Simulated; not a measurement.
# Magnetic state of CoPS3 from several starts

Does CoPS3 prefer parallel or opposed moments?

Calculated with an electronic-structure code; PBE with U = 3.5 eV on Co d; plane-wave spin-polarised DFT, collinear, default PAW files, self-consistent single point.

**Measured values to reproduce.**

For CoPS3, monoclinic layered (single crystal, mostly single-domain, 10 K), “The magnetic properties and structure of the quasi-two-dimensional antiferromagnet CoPS3” (2017, arxiv:1706.07989) gives, by single-crystal neutron diffraction (D23): moment (total ordered moment per Co, refined from D23 data) 3.5 ± 0.1 μB [refined total moment including orbital part; model-dependent, the other refinement of the …].

Report form: the programs' logs are mostly left out.

In doubt: warnings of the run leave room for a lower electronic state (step 5), so energies may not be the lowest and differences between runs may mislead.

## Step 1: Set-up

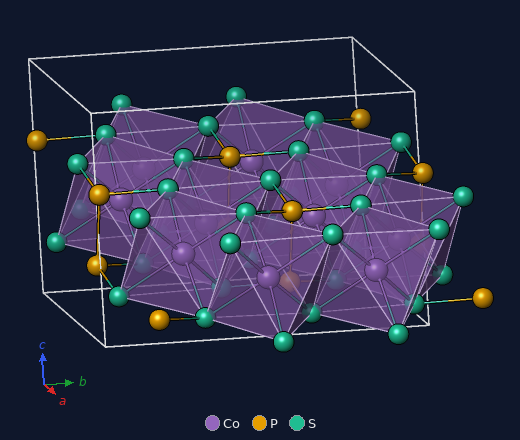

Start, viewed slightly off an axis; cobalt purple, phosphorus orange, sulfur teal. 2×1×1 cells are drawn. This picture shows the conventional cell, with its axes. Some periodic images of atoms are drawn too.

## Step 2: Start 1: ferro ++

The first start has every moment pointing the same way.

The input, input.yaml:

```yaml
crystal:
  lattice:
    - [2.885212, -4.996434, 0.0]
    - [2.885212, 4.996434, 0.0]
    - [-1.929469, 0.0, 6.582671]
  atoms:
    - { symbol: Co, position: [0.333284, 0.666716, 0.5], spin: 3.0 }
    - { symbol: Co, position: [0.666716, 0.333284, 0.5], spin: 3.0 }
    - { symbol: P, position: [0.055655, 0.055655, 0.664321] }
    - { symbol: P, position: [0.944345, 0.944345, 0.335679] }
    - { symbol: S, position: [0.0727, 0.427387, 0.717393] }
    - { symbol: S, position: [0.572613, 0.9273, 0.282607] }
    - { symbol: S, position: [0.2811, 0.2811, 0.281847] }
    - { symbol: S, position: [0.7189, 0.7189, 0.718153] }
    - { symbol: S, position: [0.427387, 0.0727, 0.717393] }
    - { symbol: S, position: [0.9273, 0.572613, 0.282607] }
magnetization:
  spin_polarized: true
kpoints:
  mp_grid: { grid: [6, 6, 6] }
hamiltonian:
  xc: pbe
  hubbard: { sites: [{ species: Co, l: d, u_eff: 3.5 }] }
scf:
  occupations: { method: fermi_dirac, width: 0.02 }
checkpoint:
  write: ground.run
  compress: false
  write_wavefunctions: false
  write_every: 100000
```

Launch:

```console
> dft run input.yaml --threads 4 --pin off --max-ram 15360MiB --backend cpu --events-out ev --progress --plain --runs-dir out
```

Wall time 6 min (4 threads of Arm Neoverse V1, shared host); peak memory 4.8 GiB.

Site moment by atom:

| atom | site moment (μB) |
| --- | --- |
| Co1 | 1.18 |
| Co2 | 1.18 |
| P3 | 0.03 |
| P4 | 0.03 |
| S5 | -0.06 |
| S6 | -0.06 |
| S7 | -0.06 |
| S8 | -0.06 |
| S9 | -0.06 |
| S10 | -0.06 |

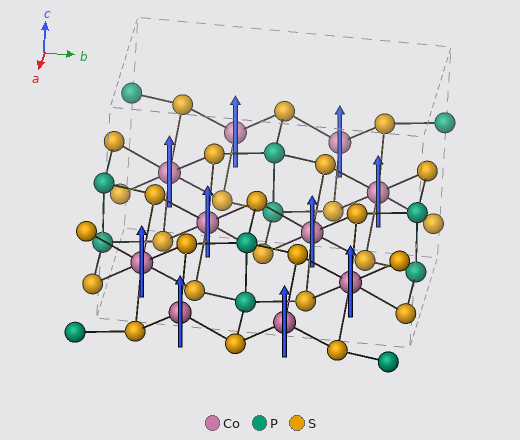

Site moment as arrows, the longest 1.18 μB. Up and down stand for the sign. Arrows give size and sign along the axis of quantisation, drawn up and down the page. 2×1×1 conventional cells are drawn. Some periodic images of atoms are drawn too.

The run ends ferromagnetic, with moments up to 1.18 μB.

## Step 3: Run 2 (antiferro +−)

Opposed moments come next; the k mesh has the same density, so that energies compare.

The shells start from the occupation matrices of the lowest run so far, in the hope that the orders share one orbital state.

input.yaml: that of step 2 with these lines changed.

```diff
@@ -7,3 +7,3 @@
     - { symbol: Co, position: [0.333284, 0.666716, 0.5], spin: 3.0 }
-    - { symbol: Co, position: [0.666716, 0.333284, 0.5], spin: 3.0 }
+    - { symbol: Co, position: [0.666716, 0.333284, 0.5], spin: -3.0 }
     - { symbol: P, position: [0.055655, 0.055655, 0.664321] }
@@ -22,5 +22,38 @@
   xc: pbe
-  hubbard: { sites: [{ species: Co, l: d, u_eff: 3.5 }] }
+  hubbard:
+    occupation_matrices:
+      a0_more:
+        matrix:
+          - [0.9784, 0.0, 0.0, -0.0001, 0.0]
+          - [0.0, 0.8477, 0.0, -0.0755, 0.0]
+          - [0.0, 0.0, 0.8579, 0.0, 0.0694]
+          - [-0.0001, -0.0755, 0.0, 0.914, 0.0]
+          - [0.0, 0.0, 0.0694, 0.0, 0.9176]
+      a0_less:
+        matrix:
+          - [0.9752, 0.0009, 0.0, 0.0005, 0.0]
+          - [0.0009, 0.4372, 0.0, -0.343, 0.0]
+          - [0.0, 0.0, 0.4334, 0.0, 0.3438]
+          - [0.0005, -0.343, 0.0, 0.7291, 0.0]
+          - [0.0, 0.0, 0.3438, 0.0, 0.7297]
+      a1_more:
+        matrix:
+          - [0.9784, 0.0, 0.0, -0.0001, 0.0]
+          - [0.0, 0.8477, 0.0, -0.0755, 0.0]
+          - [0.0, 0.0, 0.8579, 0.0, 0.0694]
+          - [-0.0001, -0.0755, 0.0, 0.914, 0.0]
+          - [0.0, 0.0, 0.0694, 0.0, 0.9176]
+      a1_less:
+        matrix:
+          - [0.9752, 0.0009, 0.0, 0.0005, 0.0]
+          - [0.0009, 0.4372, 0.0, -0.343, 0.0]
+          - [0.0, 0.0, 0.4334, 0.0, 0.3438]
+          - [0.0005, -0.343, 0.0, 0.7291, 0.0]
+          - [0.0, 0.0, 0.3438, 0.0, 0.7297]
+    sites:
+      - { site: 0, l: d, u_eff: 3.5, starting_ns: [{ spin: up, occupation_matrix: a0_more }, { spin: down, occupation_matrix: a0_less }] }
+      - { site: 1, l: d, u_eff: 3.5, starting_ns: [{ spin: up, occupation_matrix: a1_less }, { spin: down, occupation_matrix: a1_more }] }
 scf:
   occupations: { method: fermi_dirac, width: 0.02 }
+  lower_state_search: "off"
 checkpoint:
```

It took 2.2 min on 4 threads; peak memory 1.4 GiB; 8.6 min of CPU time.

Site moment by atom:

| atom | site moment (μB) |
| --- | --- |
| Co1 | 1.05 |
| Co2 | -1.05 |
| P3 | 0.00 |
| P4 | 0.00 |
| S5 | -0.04 |
| S6 | -0.04 |
| S7 | 0.00 |
| S8 | 0.00 |
| S9 | 0.04 |
| S10 | 0.04 |

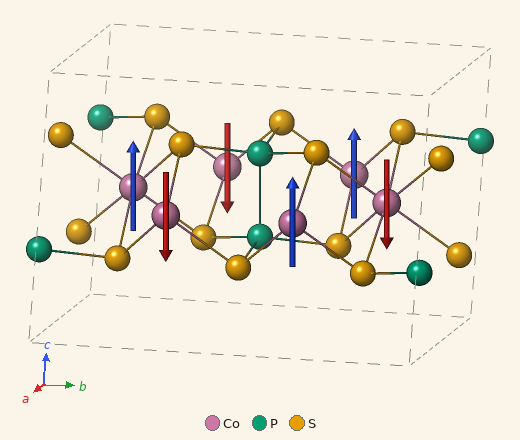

Site moment as arrows, the longest 1.05 μB. Up and down stand for the sign. Arrows give size and sign along the axis of quantisation, drawn up and down the page. The two directions have two colours. Some periodic images of atoms are drawn too.

The program warns that the typed orbital occupations were not kept in this run.

The run ends antiferromagnetic, with moments up to 1.05 μB, 24.8 meV an atom above the first run in free energy.

## Step 4: Start 3: antiferro q=(0,1/2,0) +−−+

Wavevectors q are in fractions of the reciprocal vectors of the first cell as typed.

The shells start from the occupation matrices of the lowest run so far, in the hope that the orders share one orbital state.

This order needs a doubled cell of 20 atoms.

The input, input.yaml:

```yaml
crystal:
  lattice:
    - [2.885212, -4.996434, 0.0]
    - [5.770424, 9.992868, 0.0]
    - [-1.929469, 0.0, 6.582671]
  atoms:
    - { symbol: Co, position: [0.333284, 0.333358, 0.5], spin: 3.0 }
    - { symbol: Co, position: [0.333284, 0.833358, 0.5], spin: -3.0 }
    - { symbol: Co, position: [0.666716, 0.166642, 0.5], spin: -3.0 }
    - { symbol: Co, position: [0.666716, 0.666642, 0.5], spin: 3.0 }
    - { symbol: P, position: [0.055655, 0.0278275, 0.664321] }
    - { symbol: P, position: [0.055655, 0.5278275, 0.664321] }
    - { symbol: P, position: [0.944345, 0.4721725, 0.335679] }
    - { symbol: P, position: [0.944345, 0.9721725, 0.335679] }
    - { symbol: S, position: [0.0727, 0.2136935, 0.717393] }
    - { symbol: S, position: [0.0727, 0.7136935, 0.717393] }
    - { symbol: S, position: [0.572613, 0.46365, 0.282607] }
    - { symbol: S, position: [0.572613, 0.96365, 0.282607] }
    - { symbol: S, position: [0.2811, 0.14055, 0.281847] }
    - { symbol: S, position: [0.2811, 0.64055, 0.281847] }
    - { symbol: S, position: [0.7189, 0.35945, 0.718153] }
    - { symbol: S, position: [0.7189, 0.85945, 0.718153] }
    - { symbol: S, position: [0.427387, 0.03635, 0.717393] }
    - { symbol: S, position: [0.427387, 0.53635, 0.717393] }
    - { symbol: S, position: [0.9273, 0.2863065, 0.282607] }
    - { symbol: S, position: [0.9273, 0.7863065, 0.282607] }
magnetization:
  spin_polarized: true
kpoints:
  mp_grid: { grid: [6, 3, 6] }
hamiltonian:
  xc: pbe
  hubbard:
    occupation_matrices:
      a0_more:
        matrix:
          - [0.9784, 0.0, 0.0, -0.0001, 0.0]
          - [0.0, 0.8477, 0.0, -0.0755, 0.0]
          - [0.0, 0.0, 0.8579, 0.0, 0.0694]
          - [-0.0001, -0.0755, 0.0, 0.914, 0.0]
          - [0.0, 0.0, 0.0694, 0.0, 0.9176]
      a0_less:
        matrix:
          - [0.9752, 0.0009, 0.0, 0.0005, 0.0]
          - [0.0009, 0.4372, 0.0, -0.343, 0.0]
          - [0.0, 0.0, 0.4334, 0.0, 0.3438]
          - [0.0005, -0.343, 0.0, 0.7291, 0.0]
          - [0.0, 0.0, 0.3438, 0.0, 0.7297]
      a1_more:
        matrix:
          - [0.9784, 0.0, 0.0, -0.0001, 0.0]
          - [0.0, 0.8477, 0.0, -0.0755, 0.0]
          - [0.0, 0.0, 0.8579, 0.0, 0.0694]
          - [-0.0001, -0.0755, 0.0, 0.914, 0.0]
          - [0.0, 0.0, 0.0694, 0.0, 0.9176]
      a1_less:
        matrix:
          - [0.9752, 0.0009, 0.0, 0.0005, 0.0]
          - [0.0009, 0.4372, 0.0, -0.343, 0.0]
          - [0.0, 0.0, 0.4334, 0.0, 0.3438]
          - [0.0005, -0.343, 0.0, 0.7291, 0.0]
          - [0.0, 0.0, 0.3438, 0.0, 0.7297]
    sites:
      - { site: 0, l: d, u_eff: 3.5, starting_ns: [{ spin: up, occupation_matrix: a0_more }, { spin: down, occupation_matrix: a0_less }] }
      - { site: 1, l: d, u_eff: 3.5, starting_ns: [{ spin: up, occupation_matrix: a0_less }, { spin: down, occupation_matrix: a0_more }] }
      - { site: 2, l: d, u_eff: 3.5, starting_ns: [{ spin: up, occupation_matrix: a1_less }, { spin: down, occupation_matrix: a1_more }] }
      - { site: 3, l: d, u_eff: 3.5, starting_ns: [{ spin: up, occupation_matrix: a1_more }, { spin: down, occupation_matrix: a1_less }] }
scf:
  occupations: { method: fermi_dirac, width: 0.02 }
  lower_state_search: "off"
checkpoint:
  write: ground.run
  compress: false
  write_wavefunctions: false
  write_every: 100000
```

Run time: 93 s. Hardware: 4 threads; peak memory 3.7 GiB.

Site moment by atom:

| atom | site moment (μB) |
| --- | --- |
| Co1 | 1.23 |
| Co2 | -1.23 |
| Co3 | -1.23 |
| Co4 | 1.23 |
| P5 | -0.01 |
| P6 | 0.01 |
| P7 | 0.01 |
| P8 | -0.01 |
| S9 | 0.00 |
| S10 | 0.00 |
| S11 | -0.06 |
| S12 | 0.06 |
| S13 | 0.00 |
| S14 | 0.00 |
| S15 | 0.00 |
| S16 | 0.00 |
| S17 | 0.06 |
| S18 | -0.06 |
| S19 | 0.00 |
| S20 | 0.00 |

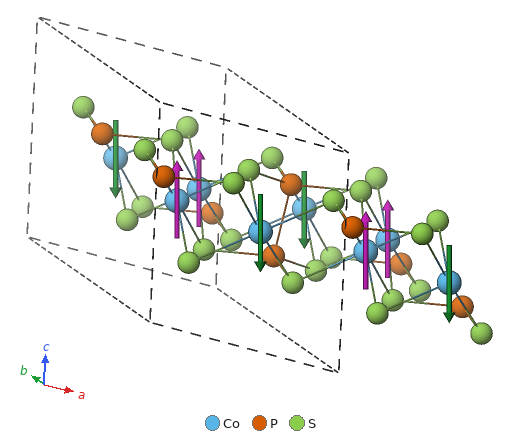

Site moment as arrows, the longest 1.23 μB. Up and down stand for the sign. Arrows give size and sign along the axis of quantisation, drawn up and down the page. The two directions have two colours. 2×1×1 cells are drawn.

The run ends antiferromagnetic, with moments up to 1.23 μB, 2.16 meV an atom below the first run in free energy.

## Step 5: Order 4, typed as antiferro q=(0,1/2,0) +−+−

A self-consistent run from these starting moments shows which magnetic state they lead to.

The shells start from the occupation matrices of the lowest run so far, in the hope that the orders share one orbital state.

The cell is doubled to 20 atoms to hold this order.

The input, input.yaml:

```yaml
crystal:
  lattice:
    - [2.885212, -4.996434, 0.0]
    - [5.770424, 9.992868, 0.0]
    - [-1.929469, 0.0, 6.582671]
  atoms:
    - { symbol: Co, position: [0.333284, 0.333358, 0.5], spin: 3.0 }
    - { symbol: Co, position: [0.333284, 0.833358, 0.5], spin: -3.0 }
    - { symbol: Co, position: [0.666716, 0.166642, 0.5], spin: 3.0 }
    - { symbol: Co, position: [0.666716, 0.666642, 0.5], spin: -3.0 }
    - { symbol: P, position: [0.055655, 0.0278275, 0.664321] }
    - { symbol: P, position: [0.055655, 0.5278275, 0.664321] }
    - { symbol: P, position: [0.944345, 0.4721725, 0.335679] }
    - { symbol: P, position: [0.944345, 0.9721725, 0.335679] }
    - { symbol: S, position: [0.0727, 0.2136935, 0.717393] }
    - { symbol: S, position: [0.0727, 0.7136935, 0.717393] }
    - { symbol: S, position: [0.572613, 0.46365, 0.282607] }
    - { symbol: S, position: [0.572613, 0.96365, 0.282607] }
    - { symbol: S, position: [0.2811, 0.14055, 0.281847] }
    - { symbol: S, position: [0.2811, 0.64055, 0.281847] }
    - { symbol: S, position: [0.7189, 0.35945, 0.718153] }
    - { symbol: S, position: [0.7189, 0.85945, 0.718153] }
    - { symbol: S, position: [0.427387, 0.03635, 0.717393] }
    - { symbol: S, position: [0.427387, 0.53635, 0.717393] }
    - { symbol: S, position: [0.9273, 0.2863065, 0.282607] }
    - { symbol: S, position: [0.9273, 0.7863065, 0.282607] }
magnetization:
  spin_polarized: true
kpoints:
  mp_grid: { grid: [6, 3, 6] }
hamiltonian:
  xc: pbe
  hubbard:
    occupation_matrices:
      a0_more:
        matrix:
          - [0.981, -0.0006, 0.0011, 0.0009, 0.0016]
          - [-0.0006, 0.8554, 0.0042, -0.0709, -0.0016]
          - [0.0011, 0.0042, 0.852, 0.0017, 0.0717]
          - [0.0009, -0.0709, 0.0017, 0.9247, -0.0027]
          - [0.0016, -0.0016, 0.0717, -0.0027, 0.9223]
      a0_less:
        matrix:
          - [0.9707, 0.0022, -0.0027, -0.0007, -0.0024]
          - [0.0022, 0.4378, -0.0011, -0.3408, -0.0007]
          - [-0.0027, -0.0011, 0.4372, 0.0008, 0.3419]
          - [-0.0007, -0.3408, 0.0008, 0.7175, 0.0022]
          - [-0.0024, -0.0007, 0.3419, 0.0022, 0.7202]
      a1_more:
        matrix:
          - [0.981, -0.0006, 0.0011, 0.0009, 0.0016]
          - [-0.0006, 0.8554, 0.0042, -0.0709, -0.0016]
          - [0.0011, 0.0042, 0.852, 0.0017, 0.0717]
          - [0.0009, -0.0709, 0.0017, 0.9247, -0.0027]
          - [0.0016, -0.0016, 0.0717, -0.0027, 0.9223]
      a1_less:
        matrix:
          - [0.9707, 0.0022, -0.0027, -0.0007, -0.0024]
          - [0.0022, 0.4378, -0.0011, -0.3408, -0.0007]
          - [-0.0027, -0.0011, 0.4372, 0.0008, 0.3419]
          - [-0.0007, -0.3408, 0.0008, 0.7175, 0.0022]
          - [-0.0024, -0.0007, 0.3419, 0.0022, 0.7202]
    sites:
      - { site: 0, l: d, u_eff: 3.5, starting_ns: [{ spin: up, occupation_matrix: a0_more }, { spin: down, occupation_matrix: a0_less }] }
      - { site: 1, l: d, u_eff: 3.5, starting_ns: [{ spin: up, occupation_matrix: a0_less }, { spin: down, occupation_matrix: a0_more }] }
      - { site: 2, l: d, u_eff: 3.5, starting_ns: [{ spin: up, occupation_matrix: a1_more }, { spin: down, occupation_matrix: a1_less }] }
      - { site: 3, l: d, u_eff: 3.5, starting_ns: [{ spin: up, occupation_matrix: a1_less }, { spin: down, occupation_matrix: a1_more }] }
scf:
  occupations: { method: fermi_dirac, width: 0.02 }
  lower_state_search: "off"
checkpoint:
  write: ground.run
  compress: false
  write_wavefunctions: false
  write_every: 100000
```

Elapsed: 3.3 min, on 4 threads; peak memory 3.7 GiB; 13 min of CPU time.

The run ends antiferromagnetic, with moments up to 1.17 μB, 31.8 meV an atom above the first run in free energy.

## Step 6: Start 5: ferro ++

An open shell under U can end in several orbital states, so this order is run again from the occupation matrices of the lowest run so far.

The input, input.yaml:

```yaml
crystal:
  lattice:
    - [2.885212, -4.996434, 0.0]
    - [2.885212, 4.996434, 0.0]
    - [-1.929469, 0.0, 6.582671]
  atoms:
    - { symbol: Co, position: [0.333284, 0.666716, 0.5], spin: 3.0 }
    - { symbol: Co, position: [0.666716, 0.333284, 0.5], spin: 3.0 }
    - { symbol: P, position: [0.055655, 0.055655, 0.664321] }
    - { symbol: P, position: [0.944345, 0.944345, 0.335679] }
    - { symbol: S, position: [0.0727, 0.427387, 0.717393] }
    - { symbol: S, position: [0.572613, 0.9273, 0.282607] }
    - { symbol: S, position: [0.2811, 0.2811, 0.281847] }
    - { symbol: S, position: [0.7189, 0.7189, 0.718153] }
    - { symbol: S, position: [0.427387, 0.0727, 0.717393] }
    - { symbol: S, position: [0.9273, 0.572613, 0.282607] }
magnetization:
  spin_polarized: true
kpoints:
  mp_grid: { grid: [6, 6, 6] }
hamiltonian:
  xc: pbe
  hubbard:
    occupation_matrices:
      a0_more:
        matrix:
          - [0.981, -0.0006, 0.0011, 0.0009, 0.0016]
          - [-0.0006, 0.8554, 0.0042, -0.0709, -0.0016]
          - [0.0011, 0.0042, 0.852, 0.0017, 0.0717]
          - [0.0009, -0.0709, 0.0017, 0.9247, -0.0027]
          - [0.0016, -0.0016, 0.0717, -0.0027, 0.9223]
      a0_less:
        matrix:
          - [0.9707, 0.0022, -0.0027, -0.0007, -0.0024]
          - [0.0022, 0.4378, -0.0011, -0.3408, -0.0007]
          - [-0.0027, -0.0011, 0.4372, 0.0008, 0.3419]
          - [-0.0007, -0.3408, 0.0008, 0.7175, 0.0022]
          - [-0.0024, -0.0007, 0.3419, 0.0022, 0.7202]
      a1_more:
        matrix:
          - [0.981, -0.0006, 0.0011, 0.0009, 0.0016]
          - [-0.0006, 0.8554, 0.0042, -0.0709, -0.0016]
          - [0.0011, 0.0042, 0.852, 0.0017, 0.0717]
          - [0.0009, -0.0709, 0.0017, 0.9247, -0.0027]
          - [0.0016, -0.0016, 0.0717, -0.0027, 0.9223]
      a1_less:
        matrix:
          - [0.9707, 0.0022, -0.0027, -0.0007, -0.0024]
          - [0.0022, 0.4378, -0.0011, -0.3408, -0.0007]
          - [-0.0027, -0.0011, 0.4372, 0.0008, 0.3419]
          - [-0.0007, -0.3408, 0.0008, 0.7175, 0.0022]
          - [-0.0024, -0.0007, 0.3419, 0.0022, 0.7202]
    sites:
      - { site: 0, l: d, u_eff: 3.5, starting_ns: [{ spin: up, occupation_matrix: a0_more }, { spin: down, occupation_matrix: a0_less }] }
      - { site: 1, l: d, u_eff: 3.5, starting_ns: [{ spin: up, occupation_matrix: a1_more }, { spin: down, occupation_matrix: a1_less }] }
scf:
  occupations: { method: fermi_dirac, width: 0.02 }
  lower_state_search: "off"
checkpoint:
  write: ground.run
  compress: false
  write_wavefunctions: false
  write_every: 100000
```

Run time: 60 s. Hardware: 4 threads; peak memory 1.9 GiB.

The run ends ferromagnetic, with moments up to 1.18 μB.

It ends on the same state as the earlier run of this order.

(Part 1 of 2 ends here.)

[Logs and program files are shortened in this print: banners, set-up blocks, solver, clock and traceback lines can be left out without a mark of their own.]

[Logs are printed without paths, hosts, clocks, repeated set-up lines and the standing remarks that a program may print on its own settings, such as how far it seeks lower states.]

[Hosts, paths, dates, database ids (printed as entryN), source tags and the programs' standing remarks are cut or masked in the printed files.]

[Where a cell is said to come from a database of computed structures, the database is the Materials Project.]
